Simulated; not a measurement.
# NaI: a strain scan, part 2 of 2

The task, for NaI: strain the cell along the Voigt pattern (1, 0, 0, 0, 0, 0).

DFT LDA, scalar-relativistic, plane waves, PAW.

**11. Variant: symmetry.detect false, lower_state_search light**

Input file input.yaml:

```yaml
crystal:
  lattice:
    - [0.0, 3.2364, 3.2364]
    - [3.72186, 0.0, 3.2364]
    - [3.72186, 3.2364, 0.0]
  atoms:
    - { symbol: Na, position: [0.0, 0.0, 0.0] }
    - { symbol: I, position: [0.5, 0.5, 0.5] }
  symmetry: { detect: false }
basis:
  ecutwfc: 420
kpoints:
  mp_grid: { grid: [6, 6, 6] }
hamiltonian:
  xc: lda
scf:
  occupations: { method: gaussian, width: 0.05 }
  lower_state_search: light
output:
  forces: true
  eigenvalues: true
  stress: true
```

Launch:

```sh
$ dft run input.yaml --threads 1 --pin off --max-ram 1228MiB --backend cpu --events-out ev --progress --plain --runs-dir out
```

Output (excerpt; [...] marks lines left out):

```text
Warning: RAYON_NUM_THREADS=1 ignored (pool sized by the plan → 1); use --threads N
[...]
Pseudopotentials: kind: paw
Pseudopotential: Na, paw, valence charge 9, recommended cutoff 420 eV (normal), Na.paw
Pseudopotential: I, paw, valence charge 17, recommended cutoff 420 eV (normal), I.paw
Functional definition: SPW92
[...]
Crystal: 2 atoms, lattice volume = 77.968 Å³
Basis set: ecut = 420 eV, 1549 PW (Γ)
Bands: 17, of which v1, the nominal top of the filled ones, is band 13 counted from 1 (12 counted from 0)
Symmetry: 1 space group operations
k-points: 112 of 216 (time reversal used)
[...]
SCF iter   1: F=—  HF=-8824.821756 eV  |F-HF|=—  |Δ(HF+E_count)|=         —  Δρ=4.78e-3  dr2=7.34e-3  ethr=1.77e-3  ⟨swp⟩=6.1  Hψ=10366  notcnv=0
[...]
SCF iter   6: F=-8824.816306 eV  HF=-8824.816306 eV  |F-HF|=3.73e-9  |Δ(HF+E_count)|=   6.58e-8  Δρ=2.14e-6  dr2=4.79e-9  ethr=3.85e-10  ⟨swp⟩=6.0  Hψ=8044  notcnv=0
[...]
SCF converged after 6 iterations
Free energy (F): -8824.816306 eV
[...]
E sigma→0 (E₀):  -8824.816306 eV
Fermi energy:    3.151548 eV
[...]
--- Forces (eV/Å), atoms counted from 1 ---
  atom   1  Na    -0.00000000    -0.00000011    -0.00000002
  atom   2  I      0.00000012    -0.00000068    -0.00000010
[...]
--- Stress (GPa, compression-positive) ---
       -2.666249       0.000000       0.000000
        0.000000      -2.213795      -0.000000
        0.000000      -0.000000      -2.213795
  P = ⅓ Tr σ = -2.3646 GPa (-23.646 kbar)
--- Band table (eV; the first three rows and the last of 112) ---
  k-point 0: bands = ["-48.4676", "-41.3037", "-41.3000", "-41.2877", "-41.2877", "-41.2857", "-20.9719", "-20.9596", "-20.9596", "-9.2455", "1.5442", "1.5442", "1.6402", "4.6629", "8.9033", "9.7492", "9.7492"]
[...]
```

Wall time 15 s (1 thread of an Arm CPU, shared host); peak memory 0.42 GiB.

| run | ending | energy change | pressure (GPa) | gap (eV) | force (eV/Å) | cycles | time |
| --- | --- | --- | --- | --- | --- | --- | --- |
| step 10 | converged | 0 | -2.4 | 3.02 | 0.00 | 6 | 2.5 s |
| variant | converged | 0.0 meV/atom | -2.4 | 3.02 | 0.00 | 6 | 15 s |

The changed input (use of symmetry and search for lower states) leaves the energy the same to the digits printed. Cost: 15 s against 2.5 s.

**12. At ε = -0.1125**

Input file input.yaml:

```yaml
crystal:
  lattice:
    - [0.0, 3.2364, 3.2364]
    - [2.872305, 0.0, 3.2364]
    - [2.872305, 3.2364, 0.0]
  atoms:
    - { symbol: Na, position: [0.0, 0.0, 0.0] }
    - { symbol: I, position: [0.5, 0.5, 0.5] }
basis:
  ecutwfc: 420
kpoints:
  mp_grid: { grid: [6, 6, 6] }
hamiltonian:
  xc: lda
scf:
  occupations: { method: gaussian, width: 0.05 }
output:
  forces: true
  stress: true
  eigenvalues: true
```

Launch:

```sh
$ dft run input.yaml --threads 1 --pin off --max-ram 1228MiB --backend cpu --events-out ev --progress --plain --runs-dir out
```

Output (excerpt; [...] marks lines left out):

```text
[...]
SCF converged after 6 iterations
Free energy (F): -8824.928248 eV
[...]
E sigma→0 (E₀):  -8824.928248 eV
Fermi energy:    5.816059 eV
[...]
--- Forces (eV/Å), atoms counted from 1 ---
  atom   1  Na     0.00000000     0.00000000     0.00000000
  atom   2  I      0.00000000    -0.00000000    -0.00000000
[...]
--- Stress (GPa, compression-positive) ---
        5.205683       0.000000       0.000000
        0.000000      -0.692849       0.000000
        0.000000      -0.000000      -0.692849
  P = ⅓ Tr σ = 1.2733 GPa (12.733 kbar)
--- Band table (eV; the first three rows and the last of 30) ---
  k-point 0: bands = ["-45.8580", "-39.2325", "-39.2225", "-39.2225", "-39.2193", "-39.2155", "-18.3819", "-18.3643", "-18.3643", "-7.5396", "3.8092", "3.9977", "3.9977", "7.6339", "11.5785", "11.5785", "12.3971"]
[...]
```

Wall time 1.9 s (1 thread of an Arm CPU, shared host); peak memory 0.3 GiB.

**13. At ε = 0.0750**

input.yaml: that of step 12 with these lines changed.

```diff
@@ -3,4 +3,4 @@
     - [0.0, 3.2364, 3.2364]
-    - [2.872305, 0.0, 3.2364]
-    - [2.872305, 3.2364, 0.0]
+    - [3.47913, 0.0, 3.2364]
+    - [3.47913, 3.2364, 0.0]
   atoms:
```

Launch:

```sh
$ dft run input.yaml --threads 1 --pin off --max-ram 1228MiB --backend cpu --events-out ev --progress --plain --runs-dir out
```

Output (excerpt; [...] marks lines left out):

```text
[...]
SCF converged after 6 iterations
Free energy (F): -8824.902317 eV
[...]
E sigma→0 (E₀):  -8824.902317 eV
Fermi energy:    3.748132 eV
[...]
--- Forces (eV/Å), atoms counted from 1 ---
  atom   1  Na     0.00000000     0.00000000     0.00000000
  atom   2  I      0.00000000     0.00000000     0.00000000
[...]
--- Stress (GPa, compression-positive) ---
       -2.654483       0.000000       0.000000
        0.000000      -1.999090       0.000000
        0.000000       0.000000      -1.999090
  P = ⅓ Tr σ = -2.2176 GPa (-22.176 kbar)
--- Band table (eV; the first three rows and the last of 30) ---
  k-point 0: bands = ["-47.8471", "-40.8166", "-40.8130", "-40.8077", "-40.8071", "-40.8071", "-20.3482", "-20.3436", "-20.3436", "-8.8203", "2.1116", "2.1116", "2.1844", "5.3119", "9.6801", "10.1341", "10.1341"]
[...]
```

It took 2.3 s on 1 thread of an Arm CPU, shared host; peak memory 0.31 GiB.

**14. Changing settings: mp_grid.grid [5, 5, 5]**

input.yaml: that of step 13 with these lines changed.

```diff
@@ -11,3 +11,3 @@
 kpoints:
-  mp_grid: { grid: [6, 6, 6] }
+  mp_grid: { grid: [5, 5, 5] }
 hamiltonian:
@@ -18,3 +18,3 @@
   forces: true
+  eigenvalues: true
   stress: true
-  eigenvalues: true
```

Launch:

```sh
$ dft run input.yaml --threads 1 --pin off --max-ram 1228MiB --backend cpu --events-out ev --progress --plain --runs-dir out
```

Output (excerpt; [...] marks lines left out):

```text
Warning: RAYON_NUM_THREADS=1 ignored (pool sized by the plan → 1); use --threads N
[...]
[... 4 set-up lines as earlier in the session ...]
[...]
Crystal: 2 atoms, lattice volume = 72.883 Å³
Basis set: ecut = 420 eV, 1419 PW (Γ)
Bands: 17, of which v1, the nominal top of the filled ones, is band 13 counted from 1 (12 counted from 0)
[... 1 set-up line as earlier in the session ...]
Space group: I4/mmm (ITA 139), of the structure as read, at distance tolerance 4.2e-5 Å
k-points: 18 of 125
[...]
SCF iter   1: F=—  HF=-8824.906969 eV  |F-HF|=—  |Δ(HF+E_count)|=         —  Δρ=4.99e-3  dr2=7.39e-3  ethr=1.77e-3  ⟨swp⟩=6.0  Hψ=1646  notcnv=0
[...]
SCF iter   6: F=-8824.901642 eV  HF=-8824.901642 eV  |F-HF|=1.56e-9  |Δ(HF+E_count)|=   6.53e-8  Δρ=2.02e-6  dr2=1.77e-9  ethr=3.85e-10  ⟨swp⟩=6.0  Hψ=1291  notcnv=0
[...]
SCF converged after 6 iterations
Free energy (F): -8824.901642 eV
[...]
E sigma→0 (E₀):  -8824.901642 eV
Fermi energy:    3.748635 eV
[...]
--- Forces (eV/Å), atoms counted from 1 ---
  atom   1  Na     0.00000000    -0.00000000    -0.00000000
  atom   2  I      0.00000000     0.00000000     0.00000000
[...]
--- Stress (GPa, compression-positive) ---
       -2.649718       0.000000       0.000000
        0.000000      -1.991958       0.000000
        0.000000      -0.000000      -1.991958
  P = ⅓ Tr σ = -2.2112 GPa (-22.112 kbar)
--- Band table (eV; the first three rows and the last of 18) ---
  k-point 0: bands = ["-47.8477", "-40.8151", "-40.8115", "-40.8062", "-40.8056", "-40.8056", "-20.3488", "-20.3441", "-20.3441", "-8.8194", "2.1124", "2.1124", "2.1852", "5.3121", "9.6803", "10.1343", "10.1343"]
[...]
```

Wall time 1.6 s (1 thread of an Arm CPU, shared host); peak memory 0.28 GiB.

| run | ending | energy change | pressure (GPa) | gap (eV) | force (eV/Å) | cycles | time |
| --- | --- | --- | --- | --- | --- | --- | --- |
| step 13 | converged | 0 | -2.2 | 3.13 | 0.00 | 6 | 2.3 s |
| variant | converged | +0.3 meV/atom | -2.2 | 3.13 | 0.00 | 6 | 1.6 s |

Changing the k-point mesh leaves the energy as it was (+0.3 meV/atom). Cost: 1.6 s against 2.3 s.

**15. Point ε = -0.0375**

input.yaml: that of step 13 with these lines changed.

```diff
@@ -3,4 +3,4 @@
     - [0.0, 3.2364, 3.2364]
-    - [3.47913, 0.0, 3.2364]
-    - [3.47913, 3.2364, 0.0]
+    - [3.115035, 0.0, 3.2364]
+    - [3.115035, 3.2364, 0.0]
   atoms:
```

Launch:

```sh
$ dft run input.yaml --threads 1 --pin off --max-ram 1228MiB --backend cpu --events-out ev --progress --plain --runs-dir out
```

Output (excerpt; [...] marks lines left out):

```text
Warning: RAYON_NUM_THREADS=1 ignored (pool sized by the plan → 1); use --threads N
[...]
[... 4 set-up lines as earlier in the session ...]
[...]
Crystal: 2 atoms, lattice volume = 65.256 Å³
Basis set: ecut = 420 eV, 1283 PW (Γ)
Bands: 17, of which v1, the nominal top of the filled ones, is band 13 counted from 1 (12 counted from 0)
[... 2 set-up lines as earlier in the session ...]
k-points: 30 of 216
[...]
SCF iter   1: F=—  HF=-8824.996505 eV  |F-HF|=—  |Δ(HF+E_count)|=         —  Δρ=5.41e-3  dr2=7.50e-3  ethr=1.77e-3  ⟨swp⟩=6.1  Hψ=2749  notcnv=0
[...]
SCF iter   6: F=-8824.991216 eV  HF=-8824.991216 eV  |F-HF|=5.92e-9  |Δ(HF+E_count)|=   1.27e-8  Δρ=3.07e-6  dr2=7.34e-9  ethr=3.85e-10  ⟨swp⟩=6.3  Hψ=2191  notcnv=0
[...]
SCF converged after 6 iterations
Free energy (F): -8824.991216 eV
[...]
E sigma→0 (E₀):  -8824.991216 eV
Fermi energy:    4.859089 eV
[...]
--- Forces (eV/Å), atoms counted from 1 ---
  atom   1  Na     0.00000000    -0.00000000     0.00000000
  atom   2  I      0.00000000     0.00000000    -0.00000000
[...]
--- Stress (GPa, compression-positive) ---
       -0.367644       0.000000       0.000000
        0.000000      -1.384171       0.000000
        0.000000       0.000000      -1.384171
  P = ⅓ Tr σ = -1.0453 GPa (-10.453 kbar)
--- Band table (eV; the first three rows and the last of 30) ---
  k-point 0: bands = ["-46.7332", "-39.9422", "-39.9378", "-39.9367", "-39.9367", "-39.9341", "-19.2377", "-19.2369", "-19.2369", "-8.0959", "3.0933", "3.1485", "3.1485", "6.5692", "10.8940", "10.8940", "11.1472"]
[...]
```

Run time: 2.1 s. Hardware: 1 thread of an Arm CPU, shared host; peak memory 0.3 GiB.

**16. Changed: accuracy medium**

input.yaml: that of step 15 with these lines changed.

```diff
@@ -18,3 +18,4 @@
   forces: true
+  eigenvalues: true
   stress: true
-  eigenvalues: true
+accuracy: medium
```

Launch:

```sh
$ dft run input.yaml --threads 1 --pin off --max-ram 1228MiB --backend cpu --events-out ev --progress --plain --runs-dir out
```

Output (excerpt; [...] marks lines left out):

```text
Warning: RAYON_NUM_THREADS=1 ignored (pool sized by the plan → 1); use --threads N
[...]
[... 4 set-up lines as earlier in the session ...]
[...]
Crystal: 2 atoms, lattice volume = 65.256 Å³
Basis set: ecut = 420 eV, 1283 PW (Γ)
Bands: 17, of which v1, the nominal top of the filled ones, is band 13 counted from 1 (12 counted from 0)
[... 2 set-up lines as earlier in the session ...]
k-points: 30 of 216
[...]
SCF iter   1: F=—  HF=-8824.996505 eV  |F-HF|=—  |Δ(HF+E_count)|=         —  Δρ=5.41e-3  dr2=7.50e-3  ethr=1.77e-3  ⟨swp⟩=6.1  Hψ=2749  notcnv=0
[...]
SCF iter   6: F=-8824.991216 eV  HF=-8824.991216 eV  |F-HF|=5.92e-9  |Δ(HF+E_count)|=   1.27e-8  Δρ=3.07e-6  dr2=7.34e-9  ethr=3.85e-10  ⟨swp⟩=6.3  Hψ=2191  notcnv=0
[...]
SCF converged after 6 iterations
Free energy (F): -8824.991216 eV
[...]
E sigma→0 (E₀):  -8824.991216 eV
Fermi energy:    4.859089 eV
[...]
--- Forces (eV/Å), atoms counted from 1 ---
  atom   1  Na     0.00000000    -0.00000000     0.00000000
  atom   2  I      0.00000000     0.00000000    -0.00000000
[...]
--- Stress (GPa, compression-positive) ---
       -0.367644       0.000000       0.000000
        0.000000      -1.384171       0.000000
        0.000000       0.000000      -1.384171
  P = ⅓ Tr σ = -1.0453 GPa (-10.453 kbar)
--- Band table (eV; the first three rows and the last of 30) ---
  k-point 0: bands = ["-46.7332", "-39.9422", "-39.9378", "-39.9367", "-39.9367", "-39.9341", "-19.2377", "-19.2369", "-19.2369", "-8.0959", "3.0933", "3.1485", "3.1485", "6.5692", "10.8940", "10.8940", "11.1472"]
[...]
```

Run time: 2.2 s. Hardware: 1 thread of an Arm CPU, shared host; peak memory 0.3 GiB.

| run | ending | energy change | pressure (GPa) | gap (eV) | force (eV/Å) | cycles | time |
| --- | --- | --- | --- | --- | --- | --- | --- |
| step 15 | converged | 0 | -1.0 | 3.42 | 0.00 | 6 | 2.1 s |
| variant | converged | 0.0 meV/atom | -1.0 | 3.42 | 0.00 | 6 | 2.2 s |

The changed keys (accuracy) make no visible difference here (energy 0.0 meV/atom).

**17. Point ε = 0.1312**

input.yaml: that of step 15 with these lines changed.

```diff
@@ -3,4 +3,4 @@
     - [0.0, 3.2364, 3.2364]
-    - [3.115035, 0.0, 3.2364]
-    - [3.115035, 3.2364, 0.0]
+    - [3.66101568, 0.0, 3.2364]
+    - [3.66101568, 3.2364, 0.0]
   atoms:
```

Launch:

```sh
$ dft run input.yaml --threads 1 --pin off --max-ram 1228MiB --backend cpu --events-out ev --progress --plain --runs-dir out
```

Output (excerpt; [...] marks lines left out):

```text
Warning: RAYON_NUM_THREADS=1 ignored (pool sized by the plan → 1); use --threads N
[...]
[... 4 set-up lines as earlier in the session ...]
[...]
Crystal: 2 atoms, lattice volume = 76.693 Å³
Basis set: ecut = 420 eV, 1501 PW (Γ)
Bands: 17, of which v1, the nominal top of the filled ones, is band 13 counted from 1 (12 counted from 0)
[... 2 set-up lines as earlier in the session ...]
k-points: 30 of 216
[...]
SCF iter   1: F=—  HF=-8824.843165 eV  |F-HF|=—  |Δ(HF+E_count)|=         —  Δρ=4.83e-3  dr2=7.34e-3  ethr=1.77e-3  ⟨swp⟩=6.2  Hψ=2777  notcnv=0
[...]
SCF iter   6: F=-8824.837716 eV  HF=-8824.837717 eV  |F-HF|=3.09e-10  |Δ(HF+E_count)|=   1.26e-7  Δρ=1.23e-6  dr2=7.49e-10  ethr=3.85e-10  ⟨swp⟩=6.2  Hψ=2196  notcnv=0
[...]
SCF converged after 6 iterations
Free energy (F): -8824.837716 eV
[...]
E sigma→0 (E₀):  -8824.837716 eV
Fermi energy:    3.293129 eV
[...]
--- Forces (eV/Å), atoms counted from 1 ---
  atom   1  Na     0.00000000    -0.00000000     0.00000000
  atom   2  I      0.00000000     0.00000000     0.00000000
[...]
--- Stress (GPa, compression-positive) ---
       -2.714823       0.000000       0.000000
        0.000000      -2.171113       0.000000
        0.000000       0.000000      -2.171113
  P = ⅓ Tr σ = -2.3523 GPa (-23.523 kbar)
--- Band table (eV; the first three rows and the last of 30) ---
  k-point 0: bands = ["-48.3204", "-41.1878", "-41.1841", "-41.1734", "-41.1734", "-41.1720", "-20.8238", "-20.8134", "-20.8134", "-9.1428", "1.6785", "1.6785", "1.7728", "4.8134", "9.0855", "9.8385", "9.8385"]
[...]
```

Wall time 2.5 s (1 thread of an Arm CPU, shared host); peak memory 0.32 GiB.

**18. The scan collected**

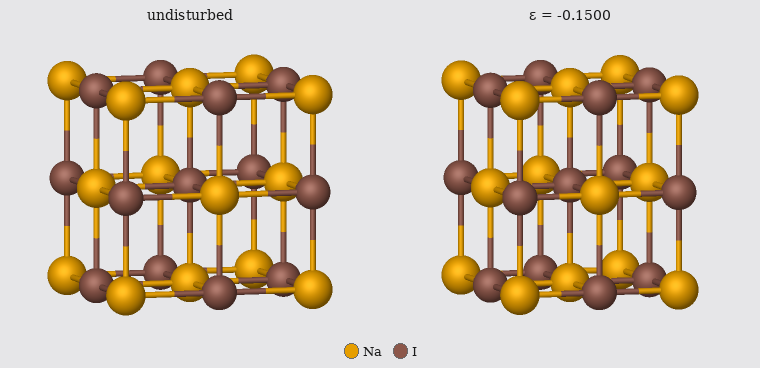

The undisturbed cell and the costliest point of the scan, at one scale, with neighbouring cells.

Collected from the runs (energy zero: the undisturbed cell):

| ε | ΔE (meV/atom) | stress on the pattern (GPa) | pressure (GPa) | gap on the mesh (eV) |
| --- | --- | --- | --- | --- |
| -0.1500 | 84.2 | -10.59 | 3.4 | 3.76 |
| -0.1125 | 23.1 | -5.21 | 1.3 | 3.64 |
| -0.0750 | -3.6 | -1.77 | -0.1 | 3.52 |
| -0.0375 | -8.4 | 0.37 | -1.0 | 3.42 |
| 0.0000 | 0.0 | 1.64 | -1.6 | 3.33 |
| 0.0375 | 16.1 | 2.33 | -2.0 | 3.22 |
| 0.0750 | 36.0 | 2.65 | -2.2 | 3.13 |
| 0.1125 | 57.5 | 2.73 | -2.3 | 3.06 |
| 0.1312 | 68.3 | 2.71 | -2.4 | 3.04 |
| 0.1500 | 79.0 | 2.67 | -2.4 | 3.02 |

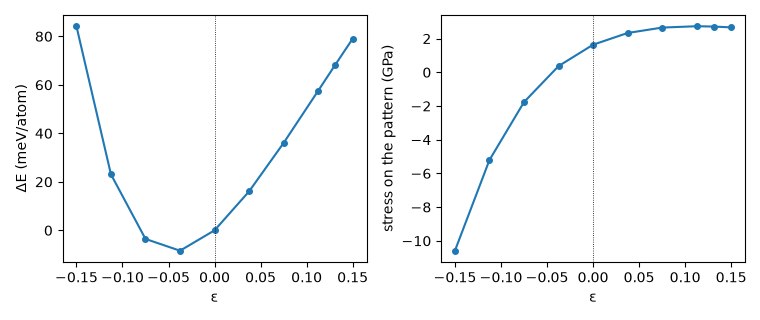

ΔE and stress on the pattern along the scan.

**19. Summary of results**

What follows sums up all 2 parts.

```
                                                                           quantity                                                                                             value
                                         slope of the stress at ε = 0, over ±0.0375                                                                                            26 GPa
             step 9, run with xc revpbe, preconditioner kerker_dos (against step 8)  converged; the pressure goes from -2.0 to 0.9 GPa; the gap on the mesh goes from 3.22 to 3.75 eV
step 11, run with symmetry.detect false, lower_state_search light (against step 10)                                                                                      0.0 meV/atom
                         step 14, run with mp_grid.grid [5, 5, 5] (against step 13)                                                                                     +0.3 meV/atom
                                step 16, run with accuracy medium (against step 15)                                                                                      0.0 meV/atom
```

**Reading.** From the stress slope, C11 is about 26 GPa with the ions clamped; letting the atoms relax could not make it stiffer. The step is wide, so higher orders mix in. The reference stands under -1.6 GPa, so this is no zero-stress constant. The undisturbed cell is not the lowest point: the energy is 8.4 meV/atom lower at ε = -0.0375; the cell was taken as given and not relaxed at this level. The stress peaks at 2.7 GPa near ε = 0.113 and falls beyond it: the ideal strength along this path with clamped ions. The gap on the mesh stays between 3.02 and 3.76 eV. These runs have no spin-orbit coupling; with I it would split and shift bands.

Hardware used for the timed runs behind this: one thread of AMD EPYC 7R43 (Zen 3), where recorded. Some machines were shared, and the program was a development build.
